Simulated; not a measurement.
# Ta: vibrational heat capacity

Ta (space group Im3̄m, No. 229), with a = 3.282 Å. The phonons behind the curve were computed with PBEsol from force constants that density-functional perturbation theory gave on 4 × 4 × 4 wavevectors, at the computed lattice constants.

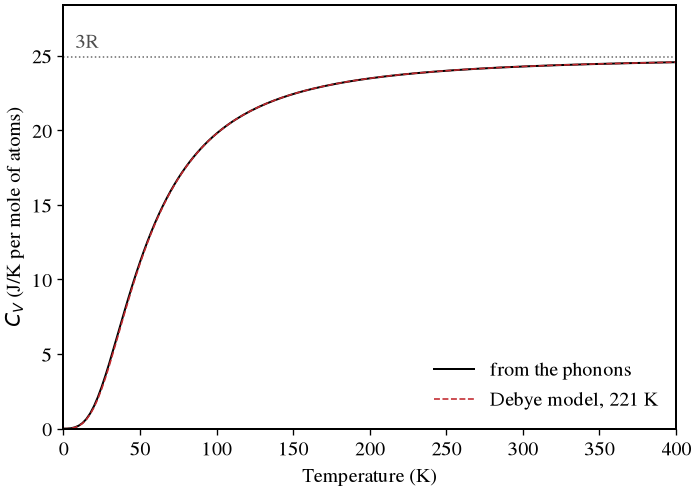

At 300 K the heat capacity is 24.3 J/K per mole of atoms, 97 % of the classical 3R = 24.9. Half of 3R is reached at 55 K and 90 % at 151 K. The highest phonon frequency is 168 cm⁻¹, which corresponds to 241 K: far below that temperature the stiffest modes are hardly excited. The dashed line is a Debye model with 221 K, taken from the second moment of the spectrum. It departs most near 32 K, where it is 0.2 J/K lower than the sum over the computed modes. The calculation is harmonic and at constant volume, so a measured heat capacity at constant pressure lies somewhat higher at high temperature.

Measured cost: 73 s on 8 threads of Arm Neoverse V1, shared host (DFPT phonons, PBEsol, Ta, 1 atom, k-mesh 20×20×20, cutoff 420 eV, q-mesh 4×4×4).
